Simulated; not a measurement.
# CH6GeN radical: single points with varied inputs

Aim: run CH6GeN radical under a spread of inputs, and see what each costs and gives.

Method: the settings change from run to run; program: unnamed code, Gaussian basis.

### 1 The relaxed structure

The structure was relaxed beforehand with PBE0-D4 in a triple-zeta def2 set.

SMILES `[CH3][GeH][NH2]`, 9 atoms, charge 0, spin multiplicity 2.

Atoms are counted from 1 here; the program's logs count them from 0.

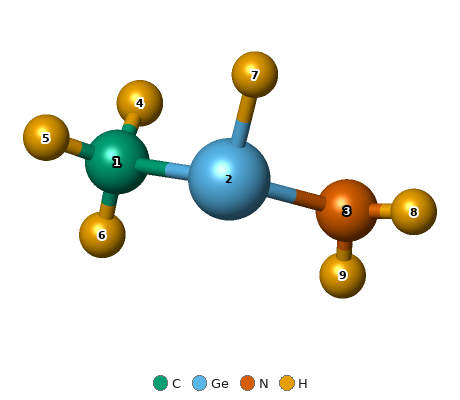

The geometry (carbon teal, germanium blue, nitrogen orange, hydrogen amber); atoms are numbered from 1 in the order of the file.

### 2 B2PLYP/x2c-TZVPPall

Set apart from the defaults: charge -1, multiplicity 1, high accuracy, the search for lower states set to full.

in.yaml

```yaml
crystal:
  periodic: [false, false, false]
  atoms:
    - {symbol: C, position_ang: [-0.752555, 0.942224, -0.724238]}
    - {symbol: Ge, position_ang: [0.917988, 0.148753, -0.061154]}
    - {symbol: N, position_ang: [0.420880, -1.172544, 1.131629]}
    - {symbol: H, position_ang: [-1.379944, 0.154673, -1.147373]}
    - {symbol: H, position_ang: [-0.536942, 1.683751, -1.493926]}
    - {symbol: H, position_ang: [-1.292152, 1.430218, 0.088320]}
    - {symbol: H, position_ang: [1.665047, -0.609336, -1.197578]}
    - {symbol: H, position_ang: [1.170888, -1.762855, 1.463780]}
    - {symbol: H, position_ang: [-0.124808, -0.861082, 1.923439]}
basis:
  gaussian: {orbitals: x2c-TZVPPall}
total_charge: -1
hamiltonian: {xc: {name: B2PLYP}}
accuracy: high
scf: {lower_state_search: full}
output: {forces: true}
```

Started as:

```bash
$ dft run in.yaml --threads 4 --pin off --events-out ev --progress --plain --max-ram 10444MiB
```

The log of the run, cut to the lines that bear on the results:

```text
Functional definition: B2PLYP
  name "B2PLYP"
  cite "Grimme, J. Chem. Phys. 124, 034108 (2006) doi:10.1063/1.2148954"
  cite "Becke, Phys. Rev. A 38, 3098 (1988) doi:10.1103/PhysRevA.38.3098"
  cite "Lee, Yang & Parr, Phys. Rev. B 37, 785 (1988) doi:10.1103/PhysRevB.37.785"
[...]
3412 factors; integrals over basis functions are off by at most 1.4e-8 eV
[...]
mean field -59719.38564857 eV, -2194.6469433316 hartree, gradient 7.9e-8 eV, S^2 0.000000; 0 other end points of the search recorded, 0 dependent functions left out
11 core orbitals not correlated: weight in the atoms' cores, before any rotation towards them, 1.000 or more for the frozen orbitals, at most 0.000 for the correlated occupied ones
reference -59719.38567553 eV, -2194.6469443223 hartree; 15, 15 occupied and 168, 168 virtual orbitals, 3412 factors
second order -22.45251106 eV of doubles, -0.00000000 eV of singles
[...]
Total energy: -59725.44785352 eV, -2194.8697252542 hartree
Relativity: scalar
Atom 0 at    -0.752555     0.942224    -0.724238 Å, force    -0.970282    -0.777602    -0.673608 eV/Å
Atom 1 at     0.917988     0.148753    -0.061154 Å, force     2.962068     3.317535     0.994560 eV/Å
Atom 2 at     0.420880    -1.172544     1.131629 Å, force    -1.376670    -2.129166     0.556511 eV/Å
Atom 3 at    -1.379944     0.154673    -1.147373 Å, force    -0.516348     0.140288    -0.168313 eV/Å
Atom 4 at    -0.536942     1.683751    -1.493926 Å, force     0.051400    -0.004803     0.025900 eV/Å
Atom 5 at    -1.292152     1.430218     0.088320 Å, force     0.117094    -0.038042     0.019759 eV/Å
Atom 6 at     1.665047    -0.609336    -1.197578 Å, force    -0.530254    -0.839873    -0.749897 eV/Å
Atom 7 at     1.170888    -1.762855     1.463780 Å, force    -0.030224     0.220582     0.035102 eV/Å
Atom 8 at    -0.124808    -0.861082     1.923439 Å, force     0.293215     0.111081    -0.040013 eV/Å
Dipole moment:    -0.294387    -0.110560     0.173450 e Å
```

Run time: 31 s. Hardware: 4 threads of Arm Neoverse V1, shared host; peak memory 1.1 GiB.

Largest force 4.557 eV/Å.

### 3 MP2/STO-3G

Set apart from the defaults: atoms shaken by 0.15 Å.

in.yaml

```yaml
crystal:
  periodic: [false, false, false]
  atoms:
    - {symbol: C, position_ang: [-0.683153, 0.547169, -0.726988]}
    - {symbol: Ge, position_ang: [0.838869, 0.416498, 0.028009]}
    - {symbol: N, position_ang: [0.351571, -0.977862, 1.104656]}
    - {symbol: H, position_ang: [-1.508019, 0.032962, -1.213428]}
    - {symbol: H, position_ang: [-0.439796, 1.564094, -1.561329]}
    - {symbol: H, position_ang: [-1.592971, 1.177055, -0.042876]}
    - {symbol: H, position_ang: [1.440103, -0.627840, -1.592407]}
    - {symbol: H, position_ang: [1.139695, -1.776466, 1.665008]}
    - {symbol: H, position_ang: [-0.136039, -0.779791, 2.283202]}
basis:
  gaussian: {orbitals: STO-3G}
magnetization: {spin_polarized: true, initial_magnetization: 1}
hamiltonian: {xc: {name: HF}}
correlation: {method: mp2}
```

Launched as before.

The log of the run:

```text
Functional definition: HF
  name "HF"
  cite "Fock, Z. Phys. 61, 126 (1930) doi:10.1007/BF01340294"
  parent pbe
  exchange = exact_x
  correlation = 0
403 factors; integrals over basis functions are off by at most 3.5e-5 eV
mean field evaluation 1: about -58396.0484 eV, gradient 1.1e1 eV
mean field evaluation 2: about -58396.1294 eV, gradient 1.1e1 eV
mean field evaluation 4: about -58397.3978 eV, gradient 1.9e0 eV
mean field evaluation 8: about -58397.5055 eV, gradient 5.2e-1 eV
mean field evaluation 16: about -58397.5636 eV, gradient 1.1e-4 eV
mean field -58397.56356831 eV, -2146.0708778453 hartree, gradient 1.4e-6 eV, S^2 0.917207; 2 other end points of the search recorded, 0 dependent functions left out
11 core orbitals not correlated: weight in the atoms' cores, before any rotation towards them, 1.000 or more for the frozen orbitals, at most 0.000 for the correlated occupied ones
reference -58397.56356831 eV, -2146.0708778453 hartree; 15, 14 occupied and 8, 9 virtual orbitals, 403 factors
second order -4.84622552 eV of doubles, -0.00000000 eV of singles
Total energy: -58402.40979383 eV, -2146.2489733482 hartree
```

Wall time 0.25 s (4 threads of Arm Neoverse V1, shared host).

⟨S²⟩ 0.917. The spin excess of 0.17 shows a contaminated determinant.

### 4 SVWN5/STO-3G

This run has restricted open-shell orbitals.

in.yaml

```yaml
crystal:
  periodic: [false, false, false]
  atoms:
    - {symbol: C, position_ang: [-0.752555, 0.942224, -0.724238]}
    - {symbol: Ge, position_ang: [0.917988, 0.148753, -0.061154]}
    - {symbol: N, position_ang: [0.420880, -1.172544, 1.131629]}
    - {symbol: H, position_ang: [-1.379944, 0.154673, -1.147373]}
    - {symbol: H, position_ang: [-0.536942, 1.683751, -1.493926]}
    - {symbol: H, position_ang: [-1.292152, 1.430218, 0.088320]}
    - {symbol: H, position_ang: [1.665047, -0.609336, -1.197578]}
    - {symbol: H, position_ang: [1.170888, -1.762855, 1.463780]}
    - {symbol: H, position_ang: [-0.124808, -0.861082, 1.923439]}
basis:
  gaussian: {orbitals: STO-3G}
magnetization: {spin_polarized: false, initial_magnetization: 1}
hamiltonian: {xc: {name: SVWN5}}
output: {forces: true}
```

Launched as before.

The log of the run, cut to the lines that bear on the results:

```text
Functional definition: SVWN5
  name "SVWN5"
  cite "Dirac, Proc. Camb. Phil. Soc. 26, 376 (1930) doi:10.1017/S0305004100016108"
  cite "Slater, Phys. Rev. 81, 385 (1951) doi:10.1103/PhysRev.81.385"
  cite "Vosko, Wilk & Nusair, Can. J. Phys. 58, 1200 (1980) doi:10.1139/p80-159"
[...]
400 factors; integrals over basis functions are off by at most 2.7e-5 eV
[...]
mean field -58342.64108958 eV, -2144.0525139798 hartree, gradient 7.0e-5 eV, S^2 0.750000; 0 other end points of the search recorded, 0 dependent functions left out
[...]
reference -58342.64111208 eV, -2144.0525148064 hartree; 26, 25 occupied and 8, 9 virtual orbitals, 400 factors
Total energy: -58342.64111208 eV, -2144.0525148064 hartree
Atom 0 at    -0.752555     0.942224    -0.724238 Å, force     2.036072    -1.224136     0.811446 eV/Å
Atom 1 at     0.917988     0.148753    -0.061154 Å, force    -0.983817    -2.042653    -0.092351 eV/Å
Atom 2 at     0.420880    -1.172544     1.131629 Å, force     0.411757     2.713324    -4.245664 eV/Å
Atom 3 at    -1.379944     0.154673    -1.147373 Å, force    -0.322141    -0.088558    -0.187730 eV/Å
Atom 4 at    -0.536942     1.683751    -1.493926 Å, force     0.005030     0.188943    -0.233367 eV/Å
Atom 5 at    -1.292152     1.430218     0.088320 Å, force    -0.203438     0.133349     0.170210 eV/Å
Atom 6 at     1.665047    -0.609336    -1.197578 Å, force    -1.288285     0.945261     1.617782 eV/Å
Atom 7 at     1.170888    -1.762855     1.463780 Å, force     1.403171    -1.164472     0.656429 eV/Å
Atom 8 at    -0.124808    -0.861082     1.923439 Å, force    -1.058348     0.538942     1.503246 eV/Å
Dipole moment:    -0.009168    -0.119628     0.271397 e Å
```

It took 0.85 s on 4 threads of Arm Neoverse V1, shared host.

Largest force 5.055 eV/Å, dipole 1.43 D.

### 5 B3LYP5/def2-SVPD

Changes to in.yaml since step 4:

```diff
@@ -13,5 +13,4 @@
 basis:
-  gaussian: {orbitals: STO-3G}
-magnetization: {spin_polarized: false, initial_magnetization: 1}
-hamiltonian: {xc: {name: SVWN5}}
-output: {forces: true}
+  gaussian: {orbitals: def2-SVPD}
+magnetization: {spin_polarized: true, initial_magnetization: 1}
+hamiltonian: {xc: {name: B3LYP5}}
```

The command is unchanged.

The log of the run, cut to the lines that bear on the results:

```text
Functional definition: B3LYP5
  name "B3LYP5"
  cite "Stephens, Devlin, Chabalowski & Frisch, J. Phys. Chem. 98, 11623 (1994) doi:10.1021/j100096a001"
  cite "Becke, Phys. Rev. A 38, 3098 (1988) doi:10.1103/PhysRevA.38.3098"
  cite "Lee, Yang & Parr, Phys. Rev. B 37, 785 (1988) doi:10.1103/PhysRevB.37.785"
  cite "Vosko, Wilk & Nusair, Can. J. Phys. 58, 1200 (1980) doi:10.1139/p80-159"
[...]
1162 factors; their error is unknown
[...]
mean field -59129.71394999 eV, -2172.9769081027 hartree, gradient 6.1e-5 eV, S^2 0.752257; 0 other end points of the search recorded, 0 dependent functions left out
reference -59129.71419918 eV, -2172.9769172600 hartree; 26, 25 occupied and 100, 101 virtual orbitals, 1162 factors
Total energy: -59129.71419918 eV, -2172.9769172600 hartree
```

Wall time 2.3 s (4 threads of Arm Neoverse V1, shared host); peak memory 0.39 GiB.

⟨S²⟩ 0.752.

### 6 r2SCAN/cc-pVDZ

Options: multiplicity 4, D3(BJ) with three-body dispersion.

Changes to in.yaml since step 5:

```diff
@@ -13,4 +13,5 @@
 basis:
-  gaussian: {orbitals: def2-SVPD}
-magnetization: {spin_polarized: true, initial_magnetization: 1}
-hamiltonian: {xc: {name: B3LYP5}}
+  gaussian: {orbitals: cc-pVDZ}
+magnetization: {spin_polarized: true, initial_magnetization: 3}
+hamiltonian: {xc: {name: r2SCAN}, dispersion: d3bjatm}
+output: {forces: true}
```

Launched as before.

The log of the run, cut to the lines that bear on the results:

```text
Functional definition: r2SCAN
  name "r2SCAN"
  cite "Furness, Kaplan, Ning, Perdew & Sun, J. Phys. Chem. Lett. 11, 8208 (2020) doi:10.1021/acs.jpclett.0c02405"
  cite "Furness, Kaplan, Ning, Perdew & Sun, J. Phys. Chem. Lett. 11, 9248 (2020) doi:10.1021/acs.jpclett.0c03077"
  parent r2scan
[...]
1101 factors; their error is unknown
[...]
mean field -59133.32984378 eV, -2173.1097897485 hartree, gradient 6.9e-5 eV, S^2 3.756532; 2 other end points of the search recorded, 0 dependent functions left out
[...]
reference -59133.32985582 eV, -2173.1097901910 hartree; 27, 24 occupied and 58, 61 virtual orbitals, 1101 factors
Total energy: -59133.37058294 eV, -2173.1112868848 hartree
Atom 0 at    -0.752555     0.942224    -0.724238 Å, force     0.222520     0.109771     0.271641 eV/Å
Atom 1 at     0.917988     0.148753    -0.061154 Å, force     1.290709     3.308180    -3.927845 eV/Å
Atom 2 at     0.420880    -1.172544     1.131629 Å, force    -0.702425    -1.464095     0.728365 eV/Å
Atom 3 at    -1.379944     0.154673    -1.147373 Å, force    -0.221149    -0.312774    -0.094847 eV/Å
Atom 4 at    -0.536942     1.683751    -1.493926 Å, force     0.052730     0.199220    -0.261662 eV/Å
Atom 5 at    -1.292152     1.430218     0.088320 Å, force    -0.225664     0.100975     0.191468 eV/Å
Atom 6 at     1.665047    -0.609336    -1.197578 Å, force     0.014379     0.008041     0.273568 eV/Å
Atom 7 at     1.170888    -1.762855     1.463780 Å, force     1.714287    -2.327111     0.664998 eV/Å
Atom 8 at    -0.124808    -0.861082     1.923439 Å, force    -2.145387     0.377793     2.154315 eV/Å
Dipole moment:    -0.242319    -0.069549     0.011398 e Å
```

It took 3.7 s on 4 threads of Arm Neoverse V1, shared host.

Largest force 5.295 eV/Å, dipole 1.21 D, ⟨S²⟩ 3.757.

[end of part 1 of 2]
